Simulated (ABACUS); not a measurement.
System: CaHI, space group P4/nmm (No. 129), 6 atoms in the cell.

```cif
data_structure
_symmetry_space_group_name_H-M 'P4/nmm:1'
_symmetry_Int_Tables_number 129
_cell_length_a 4.0710
_cell_length_b 4.0710
_cell_length_c 8.9410
_cell_angle_alpha 90.000
_cell_angle_beta 90.000
_cell_angle_gamma 90.000
_cell_volume 148.18
loop_
_atom_site_label
_atom_site_type_symbol
_atom_site_symmetry_multiplicity
_atom_site_Wyckoff_symbol
_atom_site_fract_x
_atom_site_fract_y
_atom_site_fract_z
_atom_site_occupancy
I1 I 2 c 0.50000 0.00000 0.32500 1
Ca1 Ca 2 c 0.50000 0.00000 0.84000 1
H1 H 2 a 0.50000 0.50000 0.00000 1
```

Computed with ABACUS 3.10.1: LDA, PseudoDojo NC SR 0.4.1 LDA stringent, no spin polarisation, no spin-orbit coupling, 1034 eV cutoff, Fermi-Dirac smearing of 0.05 eV.

What will the band structure look like? The path is Γ–X–M–Γ–Z–R–A–Z|X–R|M–A.

The material is gapped. The gap along this path is 3.12 eV, from the valence-band top at Z to the conduction-band bottom at M; the smallest direct gap, at Z, is only slightly larger at 3.15 eV. At Z the lowest conduction band lies only 0.03 eV higher. At Γ the top valence band lies only 0.05 eV lower. The top valence level at Z is a single band, not degenerate (spin aside). The next level lies only 0.04 eV lower. The top valence band spans 1.0 eV and the lowest conduction band 1.2 eV. The direct gaps are 3.15 eV at Z, 4.82 eV at A and 3.92 eV at X.

The density is read from an earlier self-consistent run, whose mesh may be coarse. Spin-orbit coupling is left out, which matters for I. LDA, GGA and most meta-GGA functionals understate gaps.

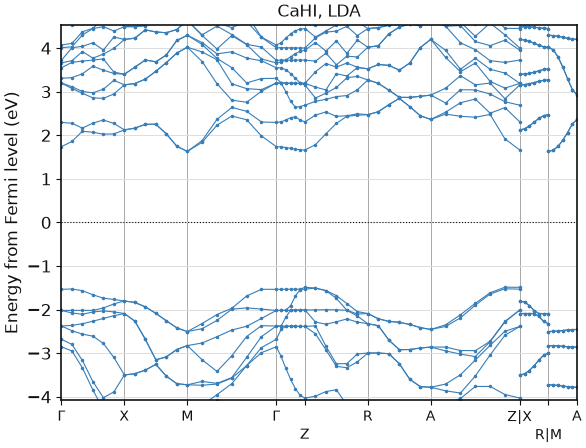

Band structure. Energies are counted from the Fermi level. The path has few k points, so lines between them are rough.

Cost: the ABACUS run behind this (6 atoms in its input, one SCF iteration) took 31 s on 4 MPI ranks of AMD EPYC 7R43 (Zen 3). Command: `OMP_NUM_THREADS=1 mpirun -np 4 abacus > log`. The host was shared with other jobs.
